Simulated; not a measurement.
# Band structure of MoS₂

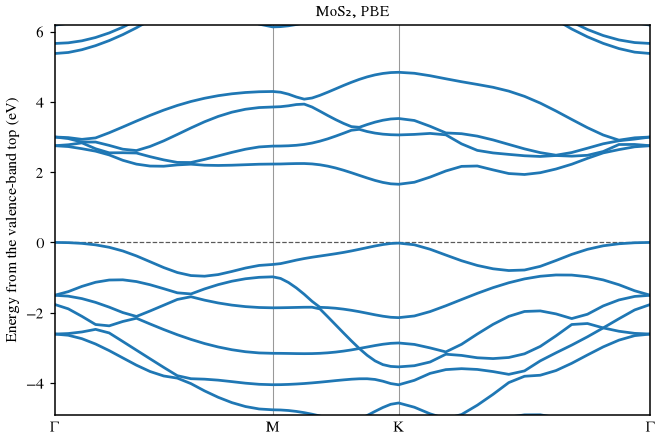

A single layer of MoS₂ with a hexagonal cell, 3.1 Å from its lowest to its highest nuclei, a = 3.185 Å in the plane. These bands were computed with PBE (a plane-wave cutoff of 420 eV and 8 × 8 × 1 k-points). Zero is the top of the valence band.

Along this path the valence-band top lies at Γ and the conduction-band bottom at K. The gap between them is 1.66 eV and indirect; the smallest vertical gap is 1.68 eV, at K. PBE as a rule gives too small a gap, so the measured one is probably larger. The run leaves out spin–orbit coupling, which splits some of these bands by up to a few tenths of an eV.

| point | highest filled (eV) | lowest empty (eV) | difference (eV) |
| --- | --- | --- | --- |
| Γ | 0.00 | 2.75 | 2.75 |
| M | −0.63 | 2.23 | 2.86 |
| K | −0.02 | 1.66 | 1.68 |

Run time: 2.1 s on 4 threads of Arm Neoverse V2, shared host (SCF and bands, PBE, MoS2, 3 atoms, k-mesh 8×8×1, cutoff 420 eV).
